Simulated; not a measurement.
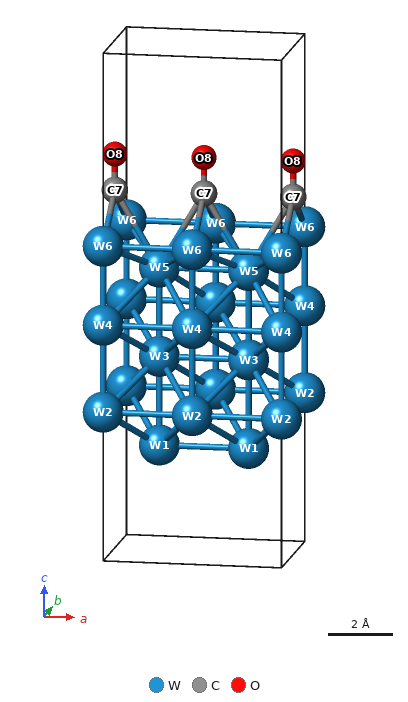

**Figure 1.** The input geometry (ball-and-stick view of the 2 × 1 repeat of the cell, with the vacuum cut short, seen slightly off an axis; atoms are numbered from 1 in the order of the input). An atom can appear more than once, as a periodic image.

# W6CO: geometry relaxation (part 1 of 2)

W6CO (slab, 8 atoms in the cell), computed with DFT r2SCAN, scalar-relativistic, plane waves, PAW, no spin polarisation.

The structure derives from an entry of the Crystallography Open Database. The input holds or restrains some coordinates. Forces given for the steps count only the free coordinates. It belongs to a series of runs on one base structure; here: CO put at a bridge W-W site. Figures and captions count atoms from 1; the log counts them from 0 in places.

**Input**
```yaml
crystal:
  lattice:
    - [2.8405558791, 0.0, 0.0]
    - [0.0, 4.0171526489, 0.0]
    - [0.0, 0.0, 27.2513896978]
  atoms:
    - { symbol: W, position: [0.5, 0.5, 0.3119106987] }
    - { symbol: W, position: [0.0, 0.0, 0.3640283322] }
    - { symbol: W, position: [0.5, 0.5, 0.4161459656] }
    - { symbol: W, position: [0.0, 0.0, 0.4662649618] }
    - { symbol: W, position: [0.5, 0.5, 0.5211067362] }
    - { symbol: W, position: [0.0, 0.0, 0.5591314139] }
    - { symbol: C, position: [0.0, 0.5, 0.6097710332] }
    - { symbol: O, position: [0.0, 0.5, 0.651970716] }
basis:
  ecutwfc: 500
kpoints:
  mp_grid: { grid: [10, 7, 1] }
hamiltonian:
  xc: r2scan
scf:
  occupations: { method: gaussian, width: 0.1 }
output:
  forces: true
  eigenvalues: true
relax:
  adjacent_minimum: "off"
  f_tol: 0.03
  max_steps: 70
  constraints: [{ sites: [0, 1, 2] }]
efield:
  axis: 3
  dipole_correction: true
  ramp_width: 0.04
```

Run on 2 threads of Intel Xeon (Granite Rapids), 32 GiB of memory available, shared host.

Run as:
```bash
dft run input.yaml --threads 2 --pin off --max-ram 5120MiB --backend cpu --events-out ev --progress --plain --runs-dir out
```

**Log**
```
Engine: dft, x86_64-unknown-linux-gnu
Pseudopotentials: kind: paw
Pseudopotential: W, paw, valence charge 14, recommended cutoff 500 eV (meta_gga), W.paw
Pseudopotential: C, paw, valence charge 4, recommended cutoff 500 eV (meta_gga), C.paw
Pseudopotential: O, paw, valence charge 6, recommended cutoff 500 eV (meta_gga), O.paw
Functional definition: r2SCAN
  parameter k0 = 0.174
  parameter k1 = 0.065
  parameter a1 = 4.9479
  exchange = r2scan_x(k0 = k0, k1 = k1, a1 = a1)
  correlation = r2scan_c
Crystal: 8 atoms, lattice volume = 310.964 Å³
Basis set: ecut = 500 eV, 7871 PW (Γ), exchange–correlation on 96×120×800 points (64 copies of the dense FFT grid, shifted against one another)
Bands: 57, of which v1, the nominal top of the filled ones, is band 47 counted from 1 (46 counted from 0)
Symmetry: 4 space group operations
Space group: Pmm2 (ITA 25), of the structure as read, at distance tolerance 6.8e-5 Å
k-points: 24 of 70
Non-local potential: W, projectors of the file, l = 0: 3, l = 1: 2, l = 2: 2, l = 3: 1
Non-local potential: C, projectors of the file, l = 0: 2, l = 1: 2, l = 2: 1
Non-local potential: O, projectors of the file, l = 0: 2, l = 1: 2, l = 2: 1
PAW form: soft (Blöchl's): semilocal exchange-correlation on the pseudo side does not see the compensation charge
PAW frozen core: W, regenerated for the run's functional (the file was generated under x = pbe(κ = 0.804, μ = 0.2195149727645171), c = pbe(β = 0.06672455060314922))
PAW frozen core: C, regenerated for the run's functional (the file was generated under x = pbe(κ = 0.804, μ = 0.2195149727645171), c = pbe(β = 0.06672455060314922))
PAW frozen core: O, regenerated for the run's functional (the file was generated under x = pbe(κ = 0.804, μ = 0.2195149727645171), c = pbe(β = 0.06672455060314922))
PAW one-centre angular grid: W, 590 points (default); XC on 160 Gauss nodes
PAW one-centre angular grid: C, 302 points (default); XC on 239 of its mesh's 2573 points in the sphere
PAW one-centre angular grid: O, 302 points (default); XC on 160 Gauss nodes
Initial density: superposition of atomic densities (neutral atoms: chi_scale 0, normalization atom), corrected by the library's trained network
Initial wavefunctions: pseudopotential atomic-orbital guess
Functional: x = r2scan, c = r2scan; τ floored in thin density (d = 2e-4 eV/Å³)
SCF iter   1: F=—  HF=-63194.713106 eV  |F-HF|=—  |Δ(HF+E_count)|=         —  Δρ=1.19e-2  dr2=4.04e0  dr2_τ=6.07e-1  ethr=1.77e-3  p=-0.099 e·Å  D=-5.75e-2 V/Å  ΔV_dip=1.57 eV  dr2_dipole=6.93e-1  V_vac-E_F(+/−)=6.01/4.44 eV  ⟨swp⟩=9.6  Hψ=6975  notcnv=0
efield: sawtooth ramp at fractional position 0.9619 (placed from the atoms, in the widest stretch of the axis that holds none; the zero of the levels goes with the place), width 0.0400; the density the first Hamiltonian is built on has a dipole p = -0.099 e·Å; the dipole correction subtracts the counter field D = -5.75e-2 V/Å, which shifts the + side's vacuum level by +1.57 eV against the − side's; the planar-averaged density in the ramp window peaks in size at 4.3e-6 e/Å³
preconditioner: auto → LDOS  [metal: Δε(μ)=0.046 eV  Ē_g=5.382 eV  σ=0.100 eV  W_gap=0.25  n_scr=50 (ndim 8)  ℏωp=14.0 eV  f_vac=0.571  D(μ)=4.89/eV (n_scr^D=24)  β→1.0]
SCF iter   2: F=—  HF=-63194.776993 eV  |F-HF|=—  |Δ(HF+E_count)|=   6.39e-2  Δρ=6.67e-3  dr2=1.13e0  dr2_τ=6.33e-2  ethr=1.77e-3  p=-0.082 e·Å  D=-4.78e-2 V/Å  ΔV_dip=1.30 eV  dr2_dipole=5.07e-3  V_vac-E_F(+/−)=5.41/4.10 eV  ⟨swp⟩=2.9  Hψ=2195  notcnv=0  defer=61
SCF iter   3: F=—  HF=-63194.722528 eV  |F-HF|=—  |Δ(HF+E_count)|=   5.45e-2  Δρ=1.39e-3  dr2=2.12e-2  dr2_τ=1.61e-3  ethr=1.20e-3  p=-0.097 e·Å  D=-5.62e-2 V/Å  ΔV_dip=1.53 eV  dr2_dipole=5.29e-4  V_vac-E_F(+/−)=5.73/4.20 eV  ⟨swp⟩=2.5  Hψ=1887  notcnv=0  defer=54
SCF iter   4: F=—  HF=-63194.723501 eV  |F-HF|=—  |Δ(HF+E_count)|=   9.73e-4  Δρ=5.06e-4  dr2=1.55e-3  dr2_τ=1.38e-4  ethr=2.25e-5  p=-0.095 e·Å  D=-5.54e-2 V/Å  ΔV_dip=1.51 eV  dr2_dipole=2.85e-6  V_vac-E_F(+/−)=5.71/4.20 eV  ⟨swp⟩=2.0  Hψ=1830  notcnv=0  defer=55
SCF iter   5: F=—  HF=-63194.723973 eV  |F-HF|=—  |Δ(HF+E_count)|=   4.72e-4  Δρ=2.25e-4  dr2=3.89e-4  dr2_τ=4.51e-5  ethr=1.64e-6  p=-0.095 e·Å  D=-5.52e-2 V/Å  ΔV_dip=1.50 eV  dr2_dipole=3.30e-5  V_vac-E_F(+/−)=5.70/4.20 eV  ⟨swp⟩=2.2  Hψ=2237  notcnv=0  defer=54
SCF iter   6: F=—  HF=-63194.724031 eV  |F-HF|=—  |Δ(HF+E_count)|=   5.84e-5  Δρ=6.85e-5  dr2=4.46e-5  dr2_τ=3.31e-6  ethr=4.14e-7  p=-0.095 e·Å  D=-5.51e-2 V/Å  ΔV_dip=1.50 eV  dr2_dipole=1.27e-5  V_vac-E_F(+/−)=5.70/4.20 eV  ⟨swp⟩=2.0  Hψ=1801  notcnv=0  defer=54
SCF iter   7: F=-63194.724035 eV  HF=-63194.724047 eV  |F-HF|=1.21e-5  |Δ(HF+E_count)|=   1.54e-5  Δρ=2.93e-5  dr2=1.27e-5  dr2_τ=6.35e-7  ethr=2.39e-8  p=-0.094 e·Å  D=-5.49e-2 V/Å  ΔV_dip=1.50 eV  dr2_dipole=2.70e-6  V_vac-E_F(+/−)=5.70/4.20 eV  ⟨swp⟩=15.0  Hψ=6957  notcnv=0
SCF 1 converged in 7 iterations: F = -63194.724035 eV  dr2 = 1.27e-5
  greatest PAW one-centre occupation: 0.999 electrons in one spin orbital (limit 2), on the W atom at site 0 (counted from 0), in its partial waves of l = 0
relax step   1: F+E_penalty+E_count = -63194.72403477 eV  Δ(F+E_penalty+E_count) = +0.000e0 eV  max|allowed force component| = 1.700e0 eV/Å  Δτ_max = 0.0000 Å  (7 SCF iters, dr2 threshold 2.25e-5 eV, accepted)
Initial density: handed on by an earlier stage of this run
Initial wavefunctions: those handed on with the density
iter 1 solved again at ethr=2.82e-3 eV; its pass at ethr=3.10e-3 eV (dr2=2.65e0 eV) is discarded
SCF iter   1: F=—  HF=-63193.918541 eV  |F-HF|=—  |Δ(HF+E_count)|=         —  Δρ=1.26e-2  dr2=2.65e0  dr2_τ=6.51e0  ethr=2.82e-3  p=-0.094 e·Å  D=-5.49e-2 V/Å  ΔV_dip=1.50 eV  dr2_dipole=2.83e-1  V_vac-E_F(+/−)=5.67/4.17 eV  ⟨swp⟩=1.2  Hψ=5105  notcnv=0  defer=21
efield: sawtooth ramp at fractional position 0.9619 (handed on by an earlier solve), width 0.0400; the density the first Hamiltonian is built on has a dipole p = -0.094 e·Å; the dipole correction subtracts the counter field D = -5.49e-2 V/Å, which shifts the + side's vacuum level by +1.50 eV against the − side's; the planar-averaged density in the ramp window peaks in size at 3.2e-7 e/Å³
preconditioner: auto → LDOS  [metal: Δε(μ)=0.037 eV  Ē_g=5.282 eV  σ=0.100 eV  W_gap=0.20  n_scr=50 (ndim 8)  ℏωp=14.0 eV  f_vac=0.566  D(μ)=6.26/eV (n_scr^D=34)  β→1.0]
SCF iter   2: F=—  HF=-63194.901532 eV  |F-HF|=—  |Δ(HF+E_count)|=   9.83e-1  Δρ=8.12e-3  dr2=1.32e0  dr2_τ=5.16e-2  ethr=2.82e-3  p=-0.129 e·Å  D=-7.49e-2 V/Å  ΔV_dip=2.04 eV  dr2_dipole=3.49e-2  V_vac-E_F(+/−)=6.29/4.25 eV  ⟨swp⟩=2.9  Hψ=2170  notcnv=0  defer=21
SCF iter   3: F=—  HF=-63194.798488 eV  |F-HF|=—  |Δ(HF+E_count)|=   1.03e-1  Δρ=2.47e-3  dr2=6.75e-2  dr2_τ=2.24e-3  ethr=1.40e-3  p=-0.110 e·Å  D=-6.42e-2 V/Å  ΔV_dip=1.75 eV  dr2_dipole=1.61e-2  V_vac-E_F(+/−)=5.97/4.22 eV  ⟨swp⟩=2.2  Hψ=2171  notcnv=0  defer=60
SCF iter   4: F=—  HF=-63194.796008 eV  |F-HF|=—  |Δ(HF+E_count)|=   2.48e-3  Δρ=7.21e-4  dr2=4.38e-3  dr2_τ=8.84e-4  ethr=7.18e-5  p=-0.110 e·Å  D=-6.40e-2 V/Å  ΔV_dip=1.74 eV  dr2_dipole=4.25e-4  V_vac-E_F(+/−)=5.94/4.20 eV  ⟨swp⟩=2.5  Hψ=1928  notcnv=0  defer=61
SCF iter   5: F=—  HF=-63194.795732 eV  |F-HF|=—  |Δ(HF+E_count)|=   2.77e-4  Δρ=1.75e-4  dr2=2.26e-4  dr2_τ=2.78e-5  ethr=4.65e-6  p=-0.109 e·Å  D=-6.34e-2 V/Å  ΔV_dip=1.73 eV  dr2_dipole=5.26e-5  V_vac-E_F(+/−)=5.93/4.20 eV  ⟨swp⟩=2.6  Hψ=2019  notcnv=0  defer=61
SCF iter   6: F=-63194.795772 eV  HF=-63194.795786 eV  |F-HF|=1.41e-5  |Δ(HF+E_count)|=   5.39e-5  Δρ=8.07e-5  dr2=4.26e-5  dr2_τ=4.49e-6  ethr=1.06e-7  p=-0.109 e·Å  D=-6.34e-2 V/Å  ΔV_dip=1.73 eV  dr2_dipole=1.87e-6  V_vac-E_F(+/−)=5.92/4.19 eV  ⟨swp⟩=13.0  Hψ=7699  notcnv=0
SCF 2 converged in 6 iterations: F = -63194.795772 eV  dr2 = 4.26e-5
[... from here on the iterations of each SCF are left out, up to the last one ...]
relax step   2: F+E_penalty+E_count = -63194.79577156 eV  Δ(F+E_penalty+E_count) = -7.174e-2 eV  max|allowed force component| = 1.101e0 eV/Å  Δτ_max = 0.1944 Å  (6 SCF iters, dr2 threshold 1.00e-4 eV, accepted)
efield: sawtooth ramp at fractional position 0.9619 (handed on by an earlier solve), width 0.0400; the density the first Hamiltonian is built on has a dipole p = -0.109 e·Å; the dipole correction subtracts the counter field D = -6.34e-2 V/Å, which shifts the + side's vacuum level by +1.73 eV against the − side's; the planar-averaged density in the ramp window peaks in size at 1.6e-6 e/Å³
preconditioner: auto → LDOS  [metal: Δε(μ)=0.051 eV  Ē_g=5.316 eV  σ=0.100 eV  W_gap=0.28  n_scr=50 (ndim 8)  ℏωp=14.0 eV  f_vac=0.573  D(μ)=5.56/eV (n_scr^D=28)  β→1.0]
SCF 3 converged in 6 iterations: F = -63194.913442 eV  dr2 = 1.62e-5
relax step   3: F+E_penalty+E_count = -63194.91344190 eV  Δ(F+E_penalty+E_count) = -1.177e-1 eV  max|allowed force component| = 1.839e0 eV/Å  Δτ_max = 0.1942 Å  (6 SCF iters, dr2 threshold 7.58e-5 eV, accepted)
efield: sawtooth ramp at fractional position 0.9619 (handed on by an earlier solve), width 0.0400; the density the first Hamiltonian is built on has a dipole p = -0.117 e·Å; the dipole correction subtracts the counter field D = -6.82e-2 V/Å, which shifts the + side's vacuum level by +1.86 eV against the − side's; the planar-averaged density in the ramp window peaks in size at 2.4e-6 e/Å³
preconditioner: auto → LDOS  [metal: Δε(μ)=0.017 eV  Ē_g=5.394 eV  σ=0.100 eV  W_gap=0.09  n_scr=50 (ndim 8)  ℏωp=14.0 eV  f_vac=0.577  D(μ)=6.27/eV (n_scr^D=34)  β→1.0]
SCF 4 converged in 6 iterations: F = -63195.176605 eV  dr2 = 2.07e-5
relax step   4: F+E_penalty+E_count = -63195.17660496 eV  Δ(F+E_penalty+E_count) = -2.632e-1 eV  max|allowed force component| = 2.227e0 eV/Å  Δτ_max = 0.1997 Å  (6 SCF iters, dr2 threshold 1.00e-4 eV, accepted)
efield: sawtooth ramp at fractional position 0.9619 (handed on by an earlier solve), width 0.0400; the density the first Hamiltonian is built on has a dipole p = -0.133 e·Å; the dipole correction subtracts the counter field D = -7.75e-2 V/Å, which shifts the + side's vacuum level by +2.11 eV against the − side's; the planar-averaged density in the ramp window peaks in size at 5.9e-7 e/Å³
preconditioner: auto → LDOS  [metal: Δε(μ)=0.061 eV  Ē_g=5.385 eV  σ=0.100 eV  W_gap=0.33  n_scr=50 (ndim 8)  ℏωp=14.0 eV  f_vac=0.580  D(μ)=6.81/eV (n_scr^D=38)  β→1.0]
SCF 5 converged in 6 iterations: F = -63195.290996 eV  dr2 = 8.86e-6
relax step   5: F+E_penalty+E_count = -63195.29099632 eV  Δ(F+E_penalty+E_count) = -1.144e-1 eV  max|allowed force component| = 1.353e0 eV/Å  Δτ_max = 0.1947 Å  (6 SCF iters, dr2 threshold 1.00e-4 eV, accepted)
efield: sawtooth ramp at fractional position 0.9619 (handed on by an earlier solve), width 0.0400; the density the first Hamiltonian is built on has a dipole p = -0.148 e·Å; the dipole correction subtracts the counter field D = -8.62e-2 V/Å, which shifts the + side's vacuum level by +2.35 eV against the − side's; the planar-averaged density in the ramp window peaks in size at 1.8e-6 e/Å³
preconditioner: auto → LDOS  [metal: Δε(μ)=0.054 eV  Ē_g=5.465 eV  σ=0.100 eV  W_gap=0.28  n_scr=50 (ndim 8)  ℏωp=14.0 eV  f_vac=0.586  D(μ)=6.85/eV (n_scr^D=38)  β→1.0]
SCF 6 converged in 6 iterations: F = -63195.366224 eV  dr2 = 1.89e-5
relax step   6: F+E_penalty+E_count = -63195.36622371 eV  Δ(F+E_penalty+E_count) = -7.523e-2 eV  max|allowed force component| = 6.705e-1 eV/Å  Δτ_max = 0.1943 Å  (6 SCF iters, dr2 threshold 1.00e-4 eV, accepted)
efield: sawtooth ramp at fractional position 0.9619 (handed on by an earlier solve), width 0.0400; the density the first Hamiltonian is built on has a dipole p = -0.129 e·Å; the dipole correction subtracts the counter field D = -7.53e-2 V/Å, which shifts the + side's vacuum level by +2.05 eV against the − side's; the planar-averaged density in the ramp window peaks in size at 6.8e-7 e/Å³
preconditioner: auto → LDOS  [metal: Δε(μ)=0.046 eV  Ē_g=5.571 eV  σ=0.100 eV  W_gap=0.25  n_scr=50 (ndim 8)  ℏωp=14.0 eV  f_vac=0.589  D(μ)=6.56/eV (n_scr^D=38)  β→1.0]
SCF 7 converged in 6 iterations: F = -63195.415180 eV  dr2 = 7.74e-6
relax step   7: F+E_penalty+E_count = -63195.41517990 eV  Δ(F+E_penalty+E_count) = -4.896e-2 eV  max|allowed force component| = 7.752e-1 eV/Å  Δτ_max = 0.1735 Å  (6 SCF iters, dr2 threshold 1.00e-4 eV, accepted)
efield: sawtooth ramp at fractional position 0.9619 (handed on by an earlier solve), width 0.0400; the density the first Hamiltonian is built on has a dipole p = -0.125 e·Å; the dipole correction subtracts the counter field D = -7.30e-2 V/Å, which shifts the + side's vacuum level by +1.99 eV against the − side's; the planar-averaged density in the ramp window peaks in size at 1.4e-6 e/Å³
preconditioner: auto → LDOS  [metal: Δε(μ)=0.021 eV  Ē_g=5.638 eV  σ=0.100 eV  W_gap=0.12  n_scr=50 (ndim 8)  ℏωp=14.0 eV  f_vac=0.592  D(μ)=5.70/eV (n_scr^D=32)  β→1.0]
SCF 8 converged in 6 iterations: F = -63195.460819 eV  dr2 = 1.47e-5
relax step   8: F+E_penalty+E_count = -63195.46081930 eV  Δ(F+E_penalty+E_count) = -4.564e-2 eV  max|allowed force component| = 8.049e-1 eV/Å  Δτ_max = 0.1953 Å  (6 SCF iters, dr2 threshold 1.00e-4 eV, accepted)
efield: sawtooth ramp at fractional position 0.9619 (handed on by an earlier solve), width 0.0400; the density the first Hamiltonian is built on has a dipole p = -0.110 e·Å; the dipole correction subtracts the counter field D = -6.42e-2 V/Å, which shifts the + side's vacuum level by +1.75 eV against the − side's; the planar-averaged density in the ramp window peaks in size at 3.1e-7 e/Å³
preconditioner: auto → LDOS  [metal: Δε(μ)=0.002 eV  Ē_g=5.523 eV  σ=0.100 eV  W_gap=0.01  n_scr=50 (ndim 8)  ℏωp=14.0 eV  f_vac=0.586  D(μ)=7.60/eV (n_scr^D=44)  β→1.0]
SCF 9 converged in 7 iterations: F = -63195.559674 eV  dr2 = 2.42e-6
relax step   9: F+E_penalty+E_count = -63195.55967429 eV  Δ(F+E_penalty+E_count) = -9.885e-2 eV  max|allowed force component| = 3.813e-1 eV/Å  Δτ_max = 0.1773 Å  (7 SCF iters, dr2 threshold 1.00e-4 eV, accepted)
efield: sawtooth ramp at fractional position 0.9619 (handed on by an earlier solve), width 0.0400; the density the first Hamiltonian is built on has a dipole p = -0.105 e·Å; the dipole correction subtracts the counter field D = -6.14e-2 V/Å, which shifts the + side's vacuum level by +1.67 eV against the − side's; the planar-averaged density in the ramp window peaks in size at 8.9e-7 e/Å³
preconditioner: auto → LDOS  [metal: Δε(μ)=0.012 eV  Ē_g=5.545 eV  σ=0.100 eV  W_gap=0.07  n_scr=50 (ndim 8)  ℏωp=14.0 eV  f_vac=0.585  D(μ)=7.03/eV (n_scr^D=38)  β→1.0]
SCF 10 converged in 6 iterations: F = -63195.577933 eV  dr2 = 2.08e-6
relax step  10: F+E_penalty+E_count = -63195.57793278 eV  Δ(F+E_penalty+E_count) = -1.826e-2 eV  max|allowed force component| = 1.359e-1 eV/Å  Δτ_max = 0.0687 Å  (6 SCF iters, dr2 threshold 3.26e-5 eV, accepted)
efield: sawtooth ramp at fractional position 0.9619 (handed on by an earlier solve), width 0.0400; the density the first Hamiltonian is built on has a dipole p = -0.099 e·Å; the dipole correction subtracts the counter field D = -5.78e-2 V/Å, which shifts the + side's vacuum level by +1.58 eV against the − side's; the planar-averaged density in the ramp window peaks in size at 4.8e-7 e/Å³
preconditioner: auto → LDOS  [metal: Δε(μ)=0.017 eV  Ē_g=5.535 eV  σ=0.100 eV  W_gap=0.10  n_scr=50 (ndim 8)  ℏωp=14.0 eV  f_vac=0.585  D(μ)=6.68/eV (n_scr^D=38)  β→1.0]
SCF 11 converged in 6 iterations: F = -63195.578909 eV  dr2 = 6.90e-7
relax step  11: F+E_penalty+E_count = -63195.57890925 eV  Δ(F+E_penalty+E_count) = -9.765e-4 eV  max|allowed force component| = 7.174e-2 eV/Å  Δτ_max = 0.0265 Å  (6 SCF iters, dr2 threshold 2.35e-6 eV, accepted)
efield: sawtooth ramp at fractional position 0.9619 (handed on by an earlier solve), width 0.0400; the density the first Hamiltonian is built on has a dipole p = -0.099 e·Å; the dipole correction subtracts the counter field D = -5.77e-2 V/Å, which shifts the + side's vacuum level by +1.57 eV against the − side's; the planar-averaged density in the ramp window peaks in size at 5.3e-7 e/Å³
preconditioner: auto → LDOS  [metal: Δε(μ)=0.014 eV  Ē_g=5.540 eV  σ=0.100 eV  W_gap=0.08  n_scr=50 (ndim 8)  ℏωp=14.0 eV  f_vac=0.585  D(μ)=6.74/eV (n_scr^D=38)  β→1.0]
SCF 12 converged in 6 iterations: F = -63195.578959 eV  dr2 = 1.40e-8
relax step  12: F+E_penalty+E_count = -63195.57895933 eV  Δ(F+E_penalty+E_count) = -5.007e-5 eV  max|allowed force component| = 2.831e-2 eV/Å  Δτ_max = 0.0021 Å  (6 SCF iters, accepted)
iter 1 solved again at ethr=1.48e-11 eV; its pass at ethr=3.10e-3 eV (dr2=1.40e-8 eV) is discarded
SCF iter   1: F=—  HF=-63195.578959 eV  |F-HF|=—  |Δ(HF+E_count)|=         —  Δρ=1.32e-6  dr2=1.40e-8  dr2_τ=1.54e-10  ethr=1.48e-11  p=-0.098 e·Å  D=-5.72e-2 V/Å  ΔV_dip=1.56 eV  dr2_dipole=3.17e-9  V_vac-E_F(+/−)=5.67/4.11 eV  ⟨swp⟩=1.4  Hψ=4127  notcnv=0
efield: sawtooth ramp at fractional position 0.9619 (kept from the solve that this one continues, or follows in the run), width 0.0400; the density the first Hamiltonian is built on has a dipole p = -0.098 e·Å; the dipole correction subtracts the counter field D = -5.72e-2 V/Å, which shifts the + side's vacuum level by +1.56 eV against the − side's; the planar-averaged density in the ramp window peaks in size at 5.3e-7 e/Å³
preconditioner: auto → LDOS  [metal: Δε(μ)=0.013 eV  Ē_g=5.540 eV  σ=0.100 eV  W_gap=0.08  n_scr=50 (ndim 8)  ℏωp=14.0 eV  f_vac=0.585  D(μ)=6.74/eV (n_scr^D=38)  β→1.0]
SCF iter   2: F=-63195.578959 eV  HF=-63195.578959 eV  |F-HF|=1.86e-9  |Δ(HF+E_count)|=   8.61e-9  Δρ=6.23e-7  dr2=1.63e-9  dr2_τ=2.91e-10  ethr=1.48e-11  p=-0.098 e·Å  D=-5.72e-2 V/Å  ΔV_dip=1.56 eV  dr2_dipole=1.55e-10  V_vac-E_F(+/−)=5.67/4.11 eV  ⟨swp⟩=4.3  Hψ=4152  notcnv=0
SCF 13 converged in 2 iterations: F = -63195.578959 eV  dr2 = 1.63e-9
```

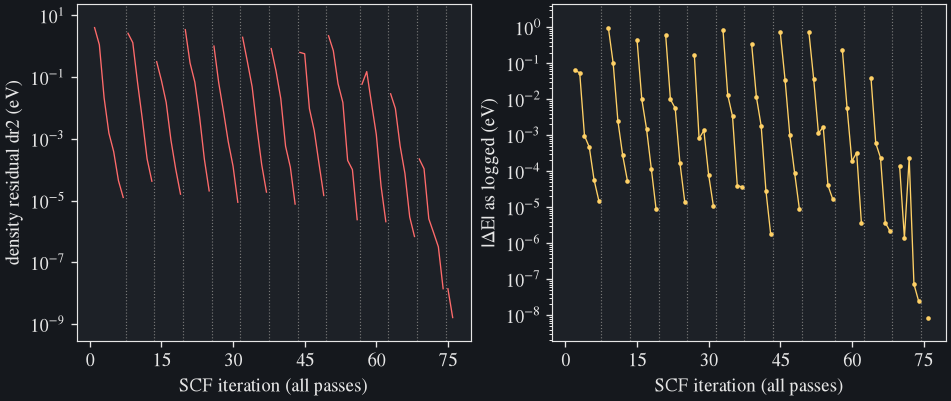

**Figure 2.** Convergence of the self-consistent field: density residual dr2 and size of the energy change against the SCF iteration. Dotted lines part the SCF passes that the log prints in full.

Timing: the r2SCAN relaxation behind this (8 atoms in its input) took 4.3 min on 2 threads of Intel Xeon 6975P-C (Granite Rapids). The machine was shared, so the time is rough. The program was a development build.
